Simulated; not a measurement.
# Counting the atoms in a cell of LaRh₂B₂C

LaRh₂B₂C (space group I4/mmm, No. 139), with a = 3.884 Å and c = 10.309 Å. The picture shows the structure after relaxing cell and atoms with r²SCAN.

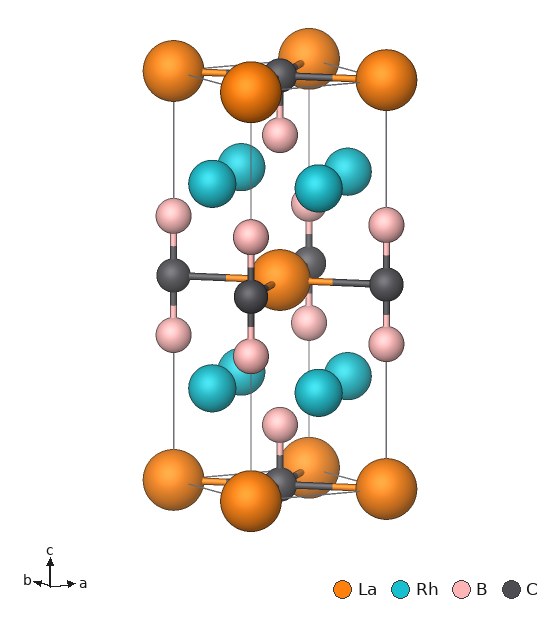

The picture shows more atoms than one cell owns: a corner is shared by eight cells, an edge by four and a face by two. That gives:

| element | place | drawn | share of each | atoms |
| --- | --- | --- | --- | --- |
| La | at a corner | 8 | 1/8 | 1 |
| La | inside | 1 | 1 | 1 |
| Rh | on a face | 8 | 1/2 | 4 |
| B | on an edge | 8 | 1/4 | 2 |
| B | inside | 2 | 1 | 2 |
| C | on an edge | 4 | 1/4 | 1 |
| C | on a face | 2 | 1/2 | 1 |

So the cell holds 2 La, 4 Rh, 4 B and 2 C, which is two formula units of LaRh₂B₂C.

Its volume is 155.55 Å³ and the atoms in it weigh 756.69 u, so the density is 756.69 × 1.6605 / 155.55 = 8.08 g/cm³.

Whether LaRh₂B₂C takes this structure at room conditions isn't tested here.

Cost of the run (cell relaxation, r2SCAN, LaB2Rh2C, 6 atoms, k-mesh 12×12×12, cutoff 500 eV): 42 s of wall time on 8 threads of Arm Neoverse V2, shared host.
